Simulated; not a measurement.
# N on the O site in ZrO₂: how the atoms around it move

N on the O site in ZrO₂, a crystal with space group P2₁/c: charge state −1, in a supercell of 96 atoms. The atoms were relaxed with r²SCAN.

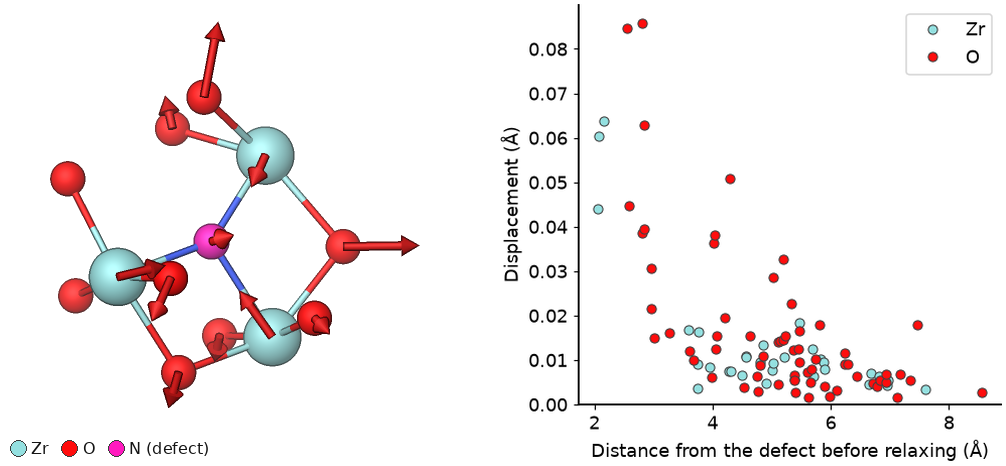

Left: the surroundings of the defect before relaxing, with arrows 17 times as long as the displacements. Right: how far each other atom moves.

The nearest neighbours of the N atom are three Zr. Their distance from it shrinks from 2.09 to 2.04 Å on average. The largest displacement of another atom is 0.09 Å; beyond 5.2 Å, half the shortest distance between a defect and its periodic image, no atom moves by more than 0.04 Å.

Measured cost: 2.5 min on 8 threads of Arm Neoverse V2, shared host (relaxation of atoms, r2SCAN, Zr32NO63, 96 atoms, charge -1, k-mesh 1×1×1, cutoff 500 eV).
